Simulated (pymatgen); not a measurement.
# GeAs: X-ray and neutron lines compared

GeAs in the tetragonal space group I4mm, with a = 3.715 Å and c = 5.832 Å. Both patterns were computed from this one structure by kinematic theory, for Cu Kα₁ radiation (1.5406 Å) and neutrons of 1.225 Å (nuclear scattering alone). The axis d doesn’t depend on the wavelength, so lines of the same planes stand at the same place.

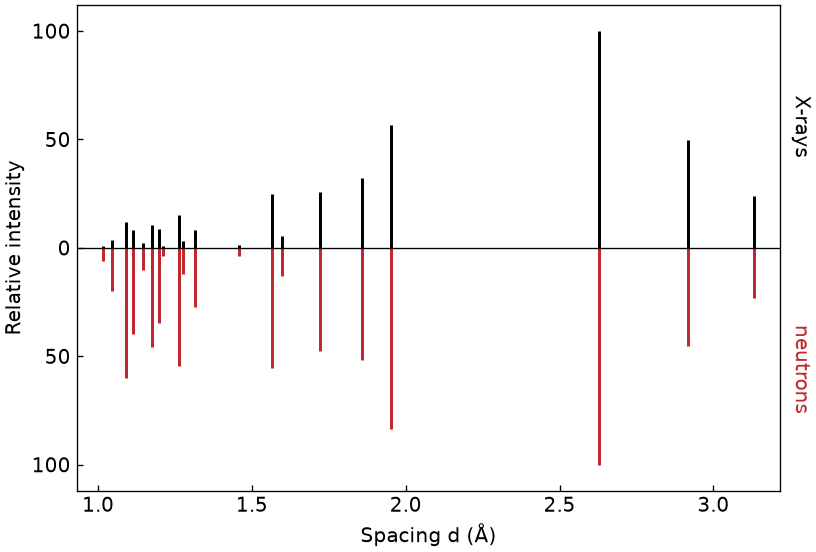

(110), at d = 2.627 Å, is the strongest line with both in the range shown. (312) goes from 12 % with X-rays to 60 % with neutrons. X-rays scatter from electrons, so As with 33 of them outweighs Ge with 32, and the atoms' scattering falls off towards small d. Neutrons scatter from nuclei, without such a fall-off, and with scattering lengths that have nothing to do with the number of electrons: 6.6 fm for As and 8.2 fm for Ge. The X-ray pattern was computed with B factors of 1.1 to 1.4 Å², the neutron pattern with the atoms at rest. Both patterns are scaled to their strongest line in the range shown; lines under about 0.5 % are missing.

Measured cost of the runs behind these results (pymatgen, GeAs), all on 1 thread of Arm Neoverse V2, shared host:

| run | wall time |
| --- | --- |
| X-ray powder pattern | 1.3 s |
| neutron powder pattern | 1.3 s |
